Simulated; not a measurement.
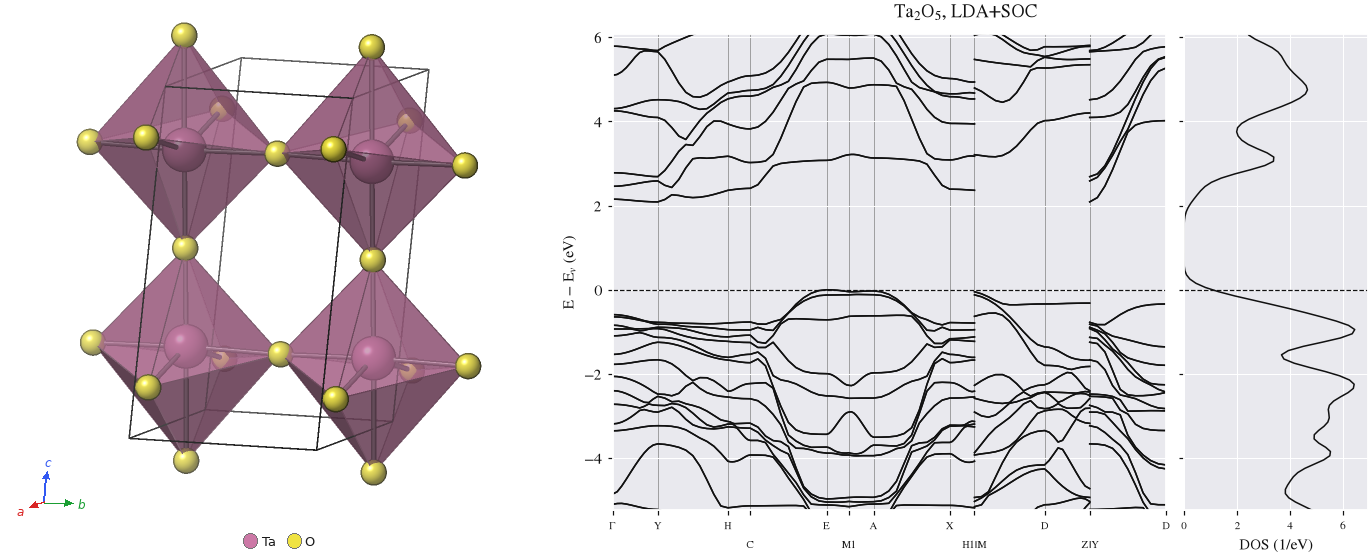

Band structure and density of states, beside the structure. Energies are counted from the top of the valence band. The DOS curve is built from the levels of the k mesh with Gaussians 0.55 eV wide, which also blur the band edges; ripples of that width can come from the mesh.

This input was run:

```yaml
crystal:
  lattice:
    - [3.8414080139, 0.0, 0.0]
    - [0.0, 3.86271575, 0.0]
    - [-1.8189421445, 0.0, 6.5289594201]
  atoms:
    - { symbol: Ta, position: [0.35046927, 0.0, 0.20868547] }
    - { symbol: Ta, position: [0.64953073, 0.0, 0.79131453] }
    - { symbol: O, position: [0.5, 0.0, 0.5] }
    - { symbol: O, position: [0.81023943, 0.0, 0.12937875] }
    - { symbol: O, position: [0.18976057, 0.0, 0.87062125] }
    - { symbol: O, position: [0.3378757, 0.5, 0.20167071] }
    - { symbol: O, position: [0.6621243, 0.5, 0.79832929] }
hamiltonian:
  xc: lda
  pseudopotentials: { kind: paw_fr }
magnetization:
  noncollinear: true
  spin_orbit: true
kpoints:
  mp_grid: { grid: [7, 7, 4] }
  band_path:
    path:
      - [[0.0, 0.0, 0.0], [0.0, 0.0, 0.5], [-0.4568498656, 0.0, 0.7163226273], [-0.5, 0.0, 0.5], [-0.5, 0.5, 0.5], [-0.5431501344, 0.5, 0.2836773727], [-0.5, 0.5, 0.0], [-0.5, 0.0, 0.0], [-0.5431501344, 0.0, 0.2836773727]]
      - [[-0.4568498656, 0.5, 0.7163226273], [0.0, 0.5, 0.5], [0.0, 0.5, 0.0]]
      - [[0.0, 0.0, 0.5], [0.0, 0.5, 0.5]]
    npoints: 10
scf:
  occupations: { method: fermi_dirac, width: 0.05 }
  n_extra_bands: 17
output:
  forces: true
  stress: true
  eigenvalues: true
  fatbands: true
```

System: Ta2O5, space group P2/m (No. 10), 7 atoms in the cell.

Computed with an electronic-structure code: LDA, built-in PAW, spin-orbit coupling, no magnetisation, 7×7×4 k mesh, 420 eV cutoff, Fermi-Dirac smearing of 0.05 eV.

### Metal, semiconductor or insulator, and what is the gap?

The bands leave a gap. The gap along this path is 2.09 eV and indirect, from the valence-band top at E to the conduction-band bottom at Y; the smallest direct gap is 2.74 eV, at Γ. At Γ the lowest conduction band lies only 0.06 eV higher. At A the top valence band lies only 0.03 eV lower.

### How much do the top valence band and the lowest conduction band disperse along the path?

The top valence band spans 0.8 eV and the lowest conduction band 2.1 eV.

### What are the direct gaps at D, M1 and X?

The direct gaps are 4.36 eV at D, 3.26 eV at M1 and 3.17 eV at X.

The PAW data sets were made with another functional. LDA, GGA and most meta-GGA functionals understate gaps. The cell is at −6 GPa in this functional. The cell comes from a database of computed structures, and whether it is the stable form of this composition wasn't checked. In reduced coordinates of the cell that was run, Y is (0, 0, 0.5), H is (−0.457, 0, 0.716), C is (−0.5, 0, 0.5), E is (−0.5, 0.5, 0.5), M1 is (−0.543, 0.5, 0.284), A is (−0.5, 0.5, 0), X is (−0.5, 0, 0), H1 is (−0.543, 0, 0.284), M is (−0.457, 0.5, 0.716), D is (0, 0.5, 0.5) and Z is (0, 0.5, 0).

The LDA band structure with spin-orbit coupling behind this (7 atoms in its input) took 1.8 min of wall time on 4 threads of Arm Neoverse V1, with a peak memory of 1.2 GiB. The command was `dft run input.yaml --threads 4 --pin off --max-ram 11264MiB --backend cpu --events-out ev --progress --plain --runs-dir out`. The host was shared with other jobs. The program was a development build.
